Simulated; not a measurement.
Single-point calculation of Ge

System: Ge (Fd-3m, 54 atoms in the cell).
Method: DFT PBE, scalar-relativistic, plane waves, PAW, no spin polarisation.

The structure derives from an entry of the Crystallography Open Database.

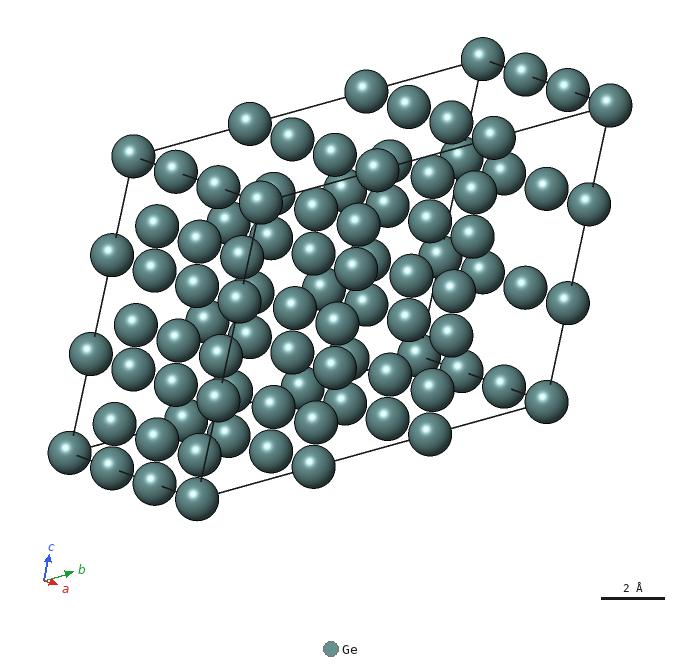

Fig. 1: The input geometry (spheres-only view of the cell of the calculation, seen slightly off an axis). An atom can appear more than once, as a periodic image.

### The input
```yaml
crystal:
  lattice:
    - [0.0, 8.48673, 8.48673]
    - [8.48673, 0.0, 8.48673]
    - [8.48673, 8.48673, 0.0]
  atoms:
    - { symbol: Ge, position: [0.0, 0.0, 0.0] }
    - { symbol: Ge, position: [0.0, 0.0, 0.333333] }
    - { symbol: Ge, position: [0.0, 0.0, 0.666667] }
    - { symbol: Ge, position: [0.0, 0.333333, 0.0] }
    - { symbol: Ge, position: [0.0, 0.333333, 0.333333] }
    - { symbol: Ge, position: [0.0, 0.333333, 0.666667] }
    - { symbol: Ge, position: [0.0, 0.666667, 0.0] }
    - { symbol: Ge, position: [0.0, 0.666667, 0.333333] }
    - { symbol: Ge, position: [0.0, 0.666667, 0.666667] }
    - { symbol: Ge, position: [0.333333, 0.0, 0.0] }
    - { symbol: Ge, position: [0.333333, 0.0, 0.333333] }
    - { symbol: Ge, position: [0.333333, 0.0, 0.666667] }
    - { symbol: Ge, position: [0.333333, 0.333333, 0.0] }
    - { symbol: Ge, position: [0.333333, 0.333333, 0.333333] }
    - { symbol: Ge, position: [0.333333, 0.333333, 0.666667] }
    - { symbol: Ge, position: [0.333333, 0.666667, 0.0] }
    - { symbol: Ge, position: [0.333333, 0.666667, 0.333333] }
    - { symbol: Ge, position: [0.333333, 0.666667, 0.666667] }
    - { symbol: Ge, position: [0.666667, 0.0, 0.0] }
    - { symbol: Ge, position: [0.666667, 0.0, 0.333333] }
    - { symbol: Ge, position: [0.666667, 0.0, 0.666667] }
    - { symbol: Ge, position: [0.666667, 0.333333, 0.0] }
    - { symbol: Ge, position: [0.666667, 0.333333, 0.333333] }
    - { symbol: Ge, position: [0.666667, 0.333333, 0.666667] }
    - { symbol: Ge, position: [0.666667, 0.666667, 0.0] }
    - { symbol: Ge, position: [0.666667, 0.666667, 0.333333] }
    - { symbol: Ge, position: [0.666667, 0.666667, 0.666667] }
    - { symbol: Ge, position: [0.083333, 0.083333, 0.083333] }
    - { symbol: Ge, position: [0.083333, 0.083333, 0.416667] }
    - { symbol: Ge, position: [0.083333, 0.083333, 0.75] }
    - { symbol: Ge, position: [0.083333, 0.416667, 0.083333] }
    - { symbol: Ge, position: [0.083333, 0.416667, 0.416667] }
    - { symbol: Ge, position: [0.083333, 0.416667, 0.75] }
    - { symbol: Ge, position: [0.083333, 0.75, 0.083333] }
    - { symbol: Ge, position: [0.083333, 0.75, 0.416667] }
    - { symbol: Ge, position: [0.083333, 0.75, 0.75] }
    - { symbol: Ge, position: [0.416667, 0.083333, 0.083333] }
    - { symbol: Ge, position: [0.416667, 0.083333, 0.416667] }
    - { symbol: Ge, position: [0.416667, 0.083333, 0.75] }
    - { symbol: Ge, position: [0.416667, 0.416667, 0.083333] }
    - { symbol: Ge, position: [0.416667, 0.416667, 0.416667] }
    - { symbol: Ge, position: [0.416667, 0.416667, 0.75] }
    - { symbol: Ge, position: [0.416667, 0.75, 0.083333] }
    - { symbol: Ge, position: [0.416667, 0.75, 0.416667] }
    - { symbol: Ge, position: [0.416667, 0.75, 0.75] }
    - { symbol: Ge, position: [0.75, 0.083333, 0.083333] }
    - { symbol: Ge, position: [0.75, 0.083333, 0.416667] }
    - { symbol: Ge, position: [0.75, 0.083333, 0.75] }
    - { symbol: Ge, position: [0.75, 0.416667, 0.083333] }
    - { symbol: Ge, position: [0.75, 0.416667, 0.416667] }
    - { symbol: Ge, position: [0.75, 0.416667, 0.75] }
    - { symbol: Ge, position: [0.75, 0.75, 0.083333] }
    - { symbol: Ge, position: [0.75, 0.75, 0.416667] }
    - { symbol: Ge, position: [0.75, 0.75, 0.75] }
basis:
  ecutwfc: 420
  fft_grid_basis: typed
kpoints:
  mp_grid: { grid: [1, 1, 1] }
hamiltonian:
  xc: pbe
  pseudopotentials: { kind: paw }
scf:
  occupations: { method: gaussian, width: 0.05 }
output:
  forces: true
  stress: false
  eigenvalues: true
  bader: false
  write_density: true
  volumetric_format: npy
```

Launch command:
```bash
dft run input.yaml --threads 8 --pin off --max-ram 16384MiB --backend cpu --events-out ev --progress --plain --runs-dir out
```

### Log
```
Warning: the atoms were moved onto the symmetric positions of the space group found under crystal.symmetry.tolerance 1.0e-5 (fractional; no operation is sought that the atoms, as they stand in a round, miss by more than twice it, and no atom is moved by as much as it), and the run uses the moved positions. Before a round's move an operation carried an atom to 1.96e-5 Å from where it should land, the largest such distance. Atom 13 (counting from 0) moved farthest, by 9.80e-6 Å; the longest move in fractions of the cell, of whichever atom, is 0.05 of the tolerance, in 1 round. To run the atoms as typed, lower crystal.symmetry.tolerance until the operations that they miss are no longer found, or set crystal.symmetry.detect: false (a key that needs symmetry detection or time reversal refuses this as the deck is read). The positions used, in the order of the run's atom list: position: [0.0, 0.0, 0.0]; position: [0.0, 0.0, 0.33333333333333337]; position: [0.0, 0.0, 0.6666666666666666]; position: [0.0, 0.33333333333333337, 0.0]; position: [0.0, 0.33333333333333337, 0.33333333333333337]; position: [0.0, 0.33333333333333337, 0.6666666666666666]; position: [0.0, 0.6666666666666666, 0.0]; position: [0.0, 0.6666666666666666, 0.33333333333333337]; position: [0.0, 0.6666666666666666, 0.6666666666666666]; position: [0.33333333333333337, 0.0, 0.0]; position: [0.33333333333333337, 0.0, 0.33333333333333337]; position: [0.33333333333333337, 0.0, 0.6666666666666666]; position: [0.33333333333333337, 0.33333333333333337, 0.0]; position: [0.33333333333333337, 0.33333333333333337, 0.33333333333333337]; position: [0.33333333333333337, 0.33333333333333337, 0.6666666666666666]; position: [0.33333333333333337, 0.6666666666666666, 0.0]; position: [0.33333333333333337, 0.6666666666666666, 0.33333333333333337]; position: [0.33333333333333337, 0.6666666666666666, 0.6666666666666666]; position: [0.6666666666666666, 0.0, 0.0]; position: [0.6666666666666666, 0.0, 0.33333333333333337]; position: [0.6666666666666666, 0.0, 0.6666666666666666]; position: [0.6666666666666666, 0.33333333333333337, 0.0]; position: [0.6666666666666666, 0.33333333333333337, 0.33333333333333337]; position: [0.6666666666666666, 0.33333333333333337, 0.6666666666666666]; position: [0.6666666666666666, 0.6666666666666666, 0.0]; position: [0.6666666666666666, 0.6666666666666666, 0.33333333333333337]; position: [0.6666666666666666, 0.6666666666666666, 0.6666666666666666]; position: [0.08333333333333334, 0.08333333333333334, 0.08333333333333334]; position: [0.08333333333333334, 0.08333333333333334, 0.4166666666666667]; position: [0.08333333333333334, 0.08333333333333334, 0.75]; position: [0.08333333333333334, 0.4166666666666667, 0.08333333333333334]; position: [0.08333333333333334, 0.4166666666666667, 0.4166666666666667]; position: [0.08333333333333334, 0.4166666666666667, 0.75]; position: [0.08333333333333334, 0.75, 0.08333333333333334]; position: [0.08333333333333334, 0.75, 0.4166666666666667]; position: [0.08333333333333334, 0.75, 0.75]; position: [0.4166666666666667, 0.08333333333333334, 0.08333333333333334]; position: [0.4166666666666667, 0.08333333333333334, 0.4166666666666667]; position: [0.4166666666666667, 0.08333333333333334, 0.75]; position: [0.4166666666666667, 0.4166666666666667, 0.08333333333333334]; position: [0.4166666666666667, 0.4166666666666667, 0.4166666666666667]; position: [0.4166666666666667, 0.4166666666666667, 0.75]; position: [0.4166666666666667, 0.75, 0.08333333333333334]; position: [0.4166666666666667, 0.75, 0.4166666666666667]; position: [0.4166666666666667, 0.75, 0.75]; position: [0.75, 0.08333333333333334, 0.08333333333333334]; position: [0.75, 0.08333333333333334, 0.4166666666666667]; position: [0.75, 0.08333333333333334, 0.75]; position: [0.75, 0.4166666666666667, 0.08333333333333334]; position: [0.75, 0.4166666666666667, 0.4166666666666667]; position: [0.75, 0.4166666666666667, 0.75]; position: [0.75, 0.75, 0.08333333333333334]; position: [0.75, 0.75, 0.4166666666666667]; position: [0.75, 0.75, 0.75];
Engine: dft, x86_64-unknown-linux-gnu
Pseudopotentials: kind: paw
Pseudopotential: Ge, paw, valence charge 14, recommended cutoff 420 eV (normal), Ge.paw
Functional definition: PBE
  parameter kappa = 0.804
  parameter beta = 0.06672455060314922
  exchange = pbe_x(kappa = kappa, mu = beta*pi^2/3)
  correlation = pbe_c(beta = beta)
Crystal: 54 atoms, lattice volume = 1222.506 Å³
Basis set: ecut = 420 eV, 23973 PW (Γ), exchange–correlation on 162×162×162 points (8 copies of the dense FFT grid, shifted against one another)
Bands: 454, of which v1, the nominal top of the filled ones, is band 378 counted from 1 (377 counted from 0)
Symmetry: 1296 space group operations
Space group: Fd-3m (ITA 227), of the structure as read, at distance tolerance 1.1e-4 Å
k-points: 1
Non-local potential: Ge, projectors of the file, l = 0: 2, l = 1: 2, l = 2: 3, l = 3: 1
PAW form: soft (Blöchl's): semilocal exchange-correlation on the pseudo side does not see the compensation charge
PAW one-centre angular grid: Ge, 590 points (default); XC on 64 Gauss nodes
Initial density: superposition of atomic densities (neutral atoms: chi_scale 0, normalization atom), corrected by the library's trained network
Initial wavefunctions: pseudopotential atomic-orbital guess
Functional: x = pbe(κ = 0.804, μ = 0.2195149727645171), c = pbe(β = 0.06672455060314922)
SCF iter   1: F=—  HF=-231907.640295 eV  |F-HF|=—  |Δ(HF+E_count)|=         —  Δρ=4.58e-3  dr2=3.46e-1  ethr=1.77e-3  ⟨swp⟩=5.0  Hψ=1521  notcnv=0  defer=16
preconditioner: auto → LDOS  [insulator: Δε(μ)=0.376 eV  Ē_g=22.492 eV  σ=0.050 eV  W_gap=0.51  n_scr=330 (ndim 8)  ℏωp=29.2 eV  f_vac=0.080  D(μ)=65.64/eV (n_scr^D=608)  ε∞_Penn≈2.7  β→1.0]
SCF iter   2: F=—  HF=-231907.570682 eV  |F-HF|=—  |Δ(HF+E_count)|=   6.96e-2  Δρ=1.62e-3  dr2=2.20e-2  ethr=4.58e-5  ⟨swp⟩=2.0  Hψ=915  notcnv=0  defer=61
SCF iter   3: F=—  HF=-231907.588684 eV  |F-HF|=—  |Δ(HF+E_count)|=   1.80e-2  Δρ=1.22e-3  dr2=1.46e-2  ethr=2.91e-6  ⟨swp⟩=2.0  Hψ=786  notcnv=0  defer=61
SCF iter   4: F=—  HF=-231907.568594 eV  |F-HF|=—  |Δ(HF+E_count)|=   2.01e-2  Δρ=9.45e-5  dr2=1.47e-4  ethr=1.93e-6  ⟨swp⟩=2.0  Hψ=772  notcnv=0  defer=61
SCF iter   5: F=—  HF=-231907.568588 eV  |F-HF|=—  |Δ(HF+E_count)|=   6.66e-6  Δρ=6.12e-6  dr2=1.98e-7  ethr=1.95e-8  ⟨swp⟩=2.0  Hψ=502  notcnv=0  defer=61
SCF iter   6: F=—  HF=-231907.569050 eV  |F-HF|=—  |Δ(HF+E_count)|=   4.62e-4  Δρ=5.32e-7  dr2=2.00e-9  ethr=1.32e-11  ⟨swp⟩=10.0  Hψ=2055  notcnv=0
SCF iter   7: F=-231907.569050 eV  HF=-231907.569050 eV  |F-HF|=8.73e-11  |Δ(HF+E_count)|=   1.95e-9  Δρ=7.14e-8  dr2=2.79e-11  ethr=1.00e-12  ⟨swp⟩=1.0  Hψ=959  notcnv=0
SCF 1 converged in 7 iterations: F = -231907.569050 eV  dr2 = 2.79e-11
  greatest PAW one-centre occupation: 0.998 electrons in one spin orbital (limit 2), on the Ge atom at site 53 (counted from 0), in its partial waves of l = 2
SCF converged after 7 iterations
Free energy (F): -231907.569050 eV
Harris-Foulkes:  -231907.569050 eV  (|F-HF|=8.73e-11)
Internal energy: -231907.493024 eV  (E = F + TS)
E sigma→0 (E₀):  -231907.531037 eV
Entropy (-TS):   -0.076025 eV (-1.408 meV/atom)
Fermi energy:    8.715950 eV
--- Per-component energies (eV) ---
  E_band       = -7935.675016
  E_kinetic    = 6070.072830
  E_local      = -133566.242956  (includes V_loc(G=0)·N_el)
  E_nonlocal   = 22652.435486
  E_hartree    = 58704.269204
  E_xc         = -4085.043584
  E_vxc        = -3496.573188  (∫ρ·V_xc dr)
  E_paw        = -109130.366275  (= ΣΔE_a)
  E_vpaw       = -17003.927306  (= ΣTr[D̂ρ^β])
  E_aug_tail   = 0.019377  (compensation charges beyond the density's cutoff)
  E_ewald      = -72552.637106
  E_smearing   = -0.076025  (= −TS)
  E_closure    = -0.000000  (closes the sum)
  Σ components = -231907.569050   (vs F -231907.569050, Δ=0.00e0)
--- Forces (eV/Å), atoms counted from 1 ---
  atom   1  Ge    -0.00000000     0.00000000    -0.00000000
  atom   2  Ge    -0.00000000    -0.00000000    -0.00000000
  atom   3  Ge    -0.00000000     0.00000000    -0.00000000
  atom   4  Ge    -0.00000000     0.00000000    -0.00000000
  atom   5  Ge    -0.00000000    -0.00000000    -0.00000000
  atom   6  Ge    -0.00000000     0.00000000    -0.00000000
  atom   7  Ge    -0.00000000    -0.00000000    -0.00000000
  atom   8  Ge    -0.00000000    -0.00000000    -0.00000000
  atom   9  Ge    -0.00000000    -0.00000000    -0.00000000
  atom  10  Ge    -0.00000000    -0.00000000    -0.00000000
  atom  11  Ge    -0.00000000    -0.00000000    -0.00000000
  atom  12  Ge    -0.00000000    -0.00000000    -0.00000000
  atom  13  Ge    -0.00000000    -0.00000000    -0.00000000
  atom  14  Ge    -0.00000000    -0.00000000    -0.00000000
  atom  15  Ge    -0.00000000    -0.00000000    -0.00000000
  atom  16  Ge    -0.00000000    -0.00000000    -0.00000000
  atom  17  Ge    -0.00000000    -0.00000000    -0.00000000
  atom  18  Ge    -0.00000000    -0.00000000    -0.00000000
  atom  19  Ge    -0.00000000    -0.00000000    -0.00000000
  atom  20  Ge    -0.00000000    -0.00000000    -0.00000000
  atom  21  Ge    -0.00000000    -0.00000000    -0.00000000
  atom  22  Ge    -0.00000000    -0.00000000    -0.00000000
  atom  23  Ge    -0.00000000    -0.00000000    -0.00000000
  atom  24  Ge    -0.00000000    -0.00000000    -0.00000000
  atom  25  Ge    -0.00000000    -0.00000000    -0.00000000
  atom  26  Ge    -0.00000000    -0.00000000    -0.00000000
  atom  27  Ge    -0.00000000    -0.00000000    -0.00000000
  atom  28  Ge     0.00000000     0.00000000     0.00000000
  atom  29  Ge     0.00000000     0.00000000     0.00000000
  atom  30  Ge     0.00000000    -0.00000000     0.00000000
  atom  31  Ge     0.00000000    -0.00000000     0.00000000
  atom  32  Ge     0.00000000     0.00000000     0.00000000
  atom  33  Ge     0.00000000    -0.00000000     0.00000000
  atom  34  Ge     0.00000000    -0.00000000     0.00000000
  atom  35  Ge    -0.00000000    -0.00000000     0.00000000
  atom  36  Ge     0.00000000    -0.00000000     0.00000000
  atom  37  Ge     0.00000000    -0.00000000     0.00000000
  atom  38  Ge     0.00000000    -0.00000000     0.00000000
  atom  39  Ge     0.00000000    -0.00000000     0.00000000
  atom  40  Ge     0.00000000    -0.00000000     0.00000000
  atom  41  Ge    -0.00000000    -0.00000000     0.00000000
  atom  42  Ge    -0.00000000    -0.00000000     0.00000000
  atom  43  Ge     0.00000000    -0.00000000     0.00000000
  atom  44  Ge    -0.00000000    -0.00000000     0.00000000
  atom  45  Ge     0.00000000    -0.00000000     0.00000000
  atom  46  Ge    -0.00000000    -0.00000000     0.00000000
  atom  47  Ge     0.00000000    -0.00000000     0.00000000
  atom  48  Ge     0.00000000    -0.00000000     0.00000000
  atom  49  Ge     0.00000000    -0.00000000     0.00000000
  atom  50  Ge     0.00000000    -0.00000000     0.00000000
  atom  51  Ge     0.00000000    -0.00000000     0.00000000
  atom  52  Ge     0.00000000    -0.00000000     0.00000000
  atom  53  Ge     0.00000000    -0.00000000     0.00000000
  atom  54  Ge     0.00000000    -0.00000000     0.00000000
  max |Σ_I F_I| component: 9.83e-25 eV/Å
--- Band table (eV) ---
  k-point 0: bands = ["-16.1302", "-16.1302", "-16.1302", "-16.1302", "-16.1302", "-16.1302", "-16.1302", "-16.1302", "-16.1302", "-16.1302", ... 244 levels left out ..., "-15.7762", "-15.7762", "-15.7762", "-15.7762", "-15.7614", "-15.7614", "-15.7614", "-15.7614", "-15.7614", "-15.7614", "-15.7614", "-15.7614", "-15.7614", "-15.7614", "-15.7614", "-15.7614", "-4.1030", "-2.8322", "-2.8322", "-2.8322", "-2.8322", "-2.8322", "-2.8322", "-2.8322", "-2.8322", "-2.3208", "-2.3208", "-2.3208", "-2.3208",
      "-2.3208", "-2.3208", "-1.1152", "-1.1152", "-1.1152", "-1.1152", "-1.1152", "-1.1152", "-1.1152", "-1.1152", "-1.1152", "-1.1152", "-1.1152", "-1.1152", "0.8400", "0.8400", "0.8400", "0.8400", "0.8400", "0.8400", "0.8400", "0.8400", "0.8400", "0.8400", "0.8400", "0.8400", "2.4820", "2.4820", "2.4820", "2.4820", "2.4820", "2.4820", "2.5839", "2.5839", "2.5839", "2.5839", "2.5839", "2.5839", "2.5839", "2.5839",
      "4.2069", "4.2069", "4.2069", "4.2069", "4.2069", "4.2069", "4.2069", "4.2069", "4.2069", "4.2069", "4.2069", "4.2069", "6.0545", "6.0545", "6.0545", "6.0545", "6.0545", "6.0545", "6.0545", "6.0545", "6.0545", "6.0545", "6.0545", "6.0545", "6.3496", "6.3496", "6.3496", "6.3496", "6.3496", "6.3496", "6.3496", "6.3496", "6.3496", "6.3496", "6.3496", "6.3496", "7.5009", "7.5009", "7.5009", "7.5009",
      "7.5009", "7.5009", "7.5009", "7.5009", "7.5009", "7.5009", "7.5009", "7.5009", "7.5009", "7.5009", "7.5009", "7.5009", "8.6784", "8.6784", "8.6784", "8.7219", "9.0790", "9.0790", "9.0790", "9.0790", "9.0790", "9.0790", "9.0790", "9.0790", "9.3206", "9.3206", "9.3206", "9.3206", "9.3206", "9.3206", "10.0958", "10.0958", "10.0958", "10.0958", "10.0958", "10.0958", "10.0958", "10.0958", "10.0958", "10.0958",
      "10.0958", "10.0958", "10.6235", "10.6235", "10.6235", "10.6235", "10.6235", "10.6235", "11.1866", "11.1866", "11.1866", "12.4122", "12.4122", "12.4122", "12.4122", "12.4122", "12.4122", "12.4122", "12.4122", "12.4122", "12.4122", "12.4122", "12.4122", "12.4122", "12.4122", "12.4122", "12.4122", "14.4148", "14.4148", "14.4148", "14.4148", "14.4148", "14.4148", "14.4148", "14.4148", "14.4148", "14.4148", "14.4148", "14.4148", "15.0609",
      "15.0609", "15.0609", "15.0609", "15.0609", "15.0609", "15.0609", "15.0609", "15.0609", "15.0609", "15.0609", "15.0609"]
```

### Key numbers

```tsv
quantity	value
outcome	converged
space group (tolerance 0.01 Å)	Fd-3m (227)
electrons treated	756
free energy	−231907.5690 eV
Fermi energy	8.716 eV
gap on the k-point mesh	0.04 eV
largest force (length of the vector)	under 0.001 eV/Å
hardware	8 threads of Intel Xeon (Granite Rapids), 32 GiB of memory available, shared host
wall time	3.3 s (CPU time 22 s)
peak memory	1.9 GiB
```

### Notes

Warnings of the run: the structure was made exactly symmetric. The k-point mesh is coarse for a cell of this size, so the results may not be converged.
